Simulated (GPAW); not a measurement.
# LiBr (Fm-3m): dielectric function, part 2 of 2

Aim: the dielectric function of LiBr (Fm-3m), with and without local fields.

GPAW 26.7.0; PBE and many-body steps on it, plane waves.

So far. Step 4 (ALDA response): The static value is 3.32. Step 5 (RPA response, local-field cutoff (10×10×10 mesh, 55 …): The static value is 3.71.

**6. RPA response, fewer bands (10×10×10 mesh, 9 bands, screening to 50 eV, broadening 0.2 eV)**

Level of this step: linear response, RPA, on PBE, plane waves, PAW (GPAW).

The input, run.py:

```python
import json
import numpy as np
from gpaw.mpi import world
from gpaw.response.df import DielectricFunction

df = DielectricFunction('full.gpw',
    ecut=50,
    nbands=9,
    eta=0.2,
    frequencies={'type': 'nonlinear', 'domega0': 0.05, 'omega2': 10.0},
    intraband=False,
    txt='df.txt')
res = {'optical': {}, 'eels': []}
for d in 'x':
    y0, y = df.get_dielectric_function(direction=d, xc='RPA', filename=None)
    res['optical'][d] = [y0.real, y0.imag, y.real, y.imag]
res['w'] = df.get_frequencies()
for q_c in []:
    res['eels'].append(df.get_eels_spectrum(q_c=q_c, xc='RPA', filename=None))

if world.rank == 0:
    with open('result.json', 'w') as f:
        json.dump(res, f, default=lambda x: x.tolist())
```

On the command line:

```console
$ mpirun -n 4 gpaw python run.py
```

Numbers of over 12 decimals in the logs are rounded to 6 here.

The program printed:

```text
Using integrator: PointIntegrator
NonLinearFrequencyDescriptor(from 0.000 to 27.702 eV, 259 points)
Nonperiodic BCs:  [False False False]
Using integrator: PointIntegrator
NonLinearFrequencyDescriptor(from 0.000 to 27.702 eV, 259 points)
Nonperiodic BCs:  [False False False]

Calculating chi0 body with:
    Ground state adapter containing:
    Number of spins: 1
    Number of kpoints: 1000
    Number of irreducible kpoints: 47
    Number of completely occupied states: 4
    Number of partially occupied states: 4
    Occupied states memory: 0.84375 M / cpu

[...]
Ground state adapter containing:
    Number of spins: 1
    Number of kpoints: 1000
    Number of irreducible kpoints: 47
    Number of completely occupied states: 4
    Number of partially occupied states: 4
    Occupied states memory: 0.84375 M / cpu

    Linear response parametrization:
    Number of frequency points: 259
    Planewave cutoff: 50.0
    Number of bands: 9
    Number of planewaves: 27
    Broadening (eta): 0.2
Integrating chi0 head and wings.

Symmetries of q_c:
    Direct symmetries (Uq -> q): 48
    Indirect symmetries (TUq -> q): 0
In total 48 allowed symmetries.

  [... matrices ...]
47 groups of equivalent kpoints. 95.3% reduction.

Integral kind: spectral function wings
```

Run time: 3.4 s. Hardware: 4 MPI ranks of Intel Xeon 6975P-C (Granite Rapids), shared host; peak memory 0.56 GiB.

Numbers from this step:

| Item | Value |
| --- | --- |
| ε at zero frequency | 3.095 |
| the same without local fields | 3.516 |

**7. RPA response, scissors (10×10×10 mesh, 55 bands, screening to 50 eV, broadening 0.2 eV)**

Edit run.py of step 6 so:

```diff
@@ -7,3 +7,3 @@
     ecut=50,
-    nbands=9,
+    nbands=55,
     eta=0.2,
@@ -11,2 +11,3 @@
     intraband=False,
+    eshift=1.5,
     txt='df.txt')
```

On the command line:

```console
$ mpirun -n 4 gpaw python run.py
```

The program printed:

```text
Using integrator: PointIntegrator
NonLinearFrequencyDescriptor(from 0.000 to 79.160 eV, 371 points)
Nonperiodic BCs:  [False False False]
Using integrator: PointIntegrator
NonLinearFrequencyDescriptor(from 0.000 to 79.160 eV, 371 points)
Nonperiodic BCs:  [False False False]

Calculating chi0 body with:
    Ground state adapter containing:
    Number of spins: 1
    Number of kpoints: 1000
    Number of irreducible kpoints: 47
    Number of completely occupied states: 4
    Number of partially occupied states: 4
    Occupied states memory: 0.84375 M / cpu

[...]
Ground state adapter containing:
    Number of spins: 1
    Number of kpoints: 1000
    Number of irreducible kpoints: 47
    Number of completely occupied states: 4
    Number of partially occupied states: 4
    Occupied states memory: 0.84375 M / cpu

    Linear response parametrization:
    Number of frequency points: 371
    Planewave cutoff: 50.0
    Number of bands: 55
    Number of planewaves: 27
    Broadening (eta): 0.2
Integrating chi0 head and wings.

Symmetries of q_c:
    Direct symmetries (Uq -> q): 48
    Indirect symmetries (TUq -> q): 0
In total 48 allowed symmetries.

  [... matrices ...]
47 groups of equivalent kpoints. 95.3% reduction.

Integral kind: spectral function wings
```

Wall time 4.3 s (4 MPI ranks); peak memory 0.87 GiB; 16 s of CPU time.

Numbers from this step:

| Quantity | Value |
| --- | --- |
| ε at zero frequency | 2.846 |
| the same without local fields | 3.307 |

The static value is 2.85.

The ε₂ has structure finer than the step of the table below, so its rows give means over 2 eV, whole bins alone (the curve runs from 0 to 39.8 eV). Peaks (eV: height): xx, no local fields 9.4: 6.96, 10.4: 7.27; xx, local fields 9.4: 5.06, 10.6: 3.92.

RPA, broadening 0.2 eV. The ε₂ by photon energy; means over each step:

```
photon energy (eV)  xx, no local fields  xx, local fields
                 2               0.0215            0.0164
                 4               0.0625            0.0481
                 6                0.377             0.318
                 8                 4.07              3.21
                10                 6.30              3.80
                12                 3.91              3.26
                14                 1.37              1.84
                16                0.745             0.725
                18                0.658             0.561
                20                0.627             0.537
                22                0.356             0.557
                24                0.227             0.301
                26                0.167             0.261
                28                0.137             0.232
                30               0.0853             0.279
                32               0.0603             0.187
                34               0.0484             0.162
                36               0.0373             0.128
                38               0.0258            0.0919
```

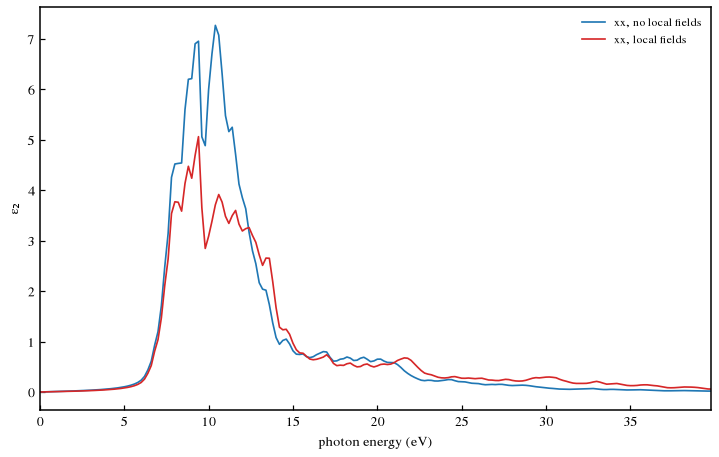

ε₂ against photon energy.

**8. RPA response, unknown integration mode (10×10×10 mesh, 55 bands, screening to 30 eV, broadening 0.2 eV)**

Edit run.py of step 7 so:

```diff
@@ -6,3 +6,3 @@
 df = DielectricFunction('full.gpw',
-    ecut=50,
+    ecut=30,
     nbands=55,
@@ -11,3 +11,3 @@
     intraband=False,
-    eshift=1.5,
+    integrationmode='gaussian',
     txt='df.txt')
```

On the command line:

```console
$ mpirun -n 4 gpaw python run.py
```

The program printed:

```text

--- the script ended with ---
ValueError: Integration mode "gaussian" not implemented.
```

Wall time 13 s (4 MPI ranks); peak memory 0.59 GiB.

The run stopped with an error after 13 s.

The program's words: ValueError: Integration mode "gaussian" not implemented.

The fault put into this input: unknown integration mode.

**9. The runs together**

Times are wall times on 4 MPI ranks of Intel Xeon 6975P-C (Granite Rapids), shared host, good to a factor of about two.

```
                                                                                             run  ε(0)  without local fields   time
                                                                                    RPA response  3.14                  3.71   14 s
                                                                                   ALDA response  3.32                  3.71  6.2 s
RPA response, local-field cutoff (10×10×10 mesh, 55 bands, screening to 5 eV, broadening 0.2 eV)  3.71                  3.71  5.3 s
       RPA response, fewer bands (10×10×10 mesh, 9 bands, screening to 50 eV, broadening 0.2 eV)  3.10                  3.52  3.4 s
         RPA response, scissors (10×10×10 mesh, 55 bands, screening to 50 eV, broadening 0.2 eV)  2.85                  3.31  4.3 s
```

**10. Summary of results**

- RPA response: ε(0) 3.14
- ALDA response: ε(0) 3.32
- RPA response, local-field cutoff (10×10×10 mesh, 55 bands, screening to 5 eV, broadening 0.2 eV): ε(0) 3.71
- RPA response, fewer bands (10×10×10 mesh, 9 bands, screening to 50 eV, broadening 0.2 eV): ε(0) 3.10
- RPA response, scissors (10×10×10 mesh, 55 bands, screening to 50 eV, broadening 0.2 eV): ε(0) 2.85

What this shows: In the optical limit the electronic ε(0) is 3.14, against 3.71 without local fields. ALDA response: ε(0) = 3.32. RPA response, local-field cutoff (10×10×10 mesh, 55 bands, screening to 5 eV, broadening 0.2 eV): ε(0) = 3.71. RPA response, fewer bands (10×10×10 mesh, 9 bands, screening to 50 eV, broadening 0.2 eV): ε(0) = 3.10. RPA response, scissors (10×10×10 mesh, 55 bands, screening to 50 eV, broadening 0.2 eV): ε(0) = 2.85. ε(0) converges slowly with a Γ-centred mesh, and this one is not shown settled. Unless a shift is named, the levels are those of the density functional, and only a kernel with a long-range part can bind an exciton.

[Paths, hosts, dates, memory and timing lines, banners, echoed tables and standing remarks are left out of the program output.]

[Logs are printed without paths, hosts, clocks, repeated set-up lines and the standing remarks that a program may print on its own settings, such as how far it seeks lower states.]

[Runs of the session that timed out or met a known fault of the program may be left out.]

[Hosts, paths, dates, database ids (printed as entryN), source tags and the programs' standing remarks are cut or masked in the printed files.]
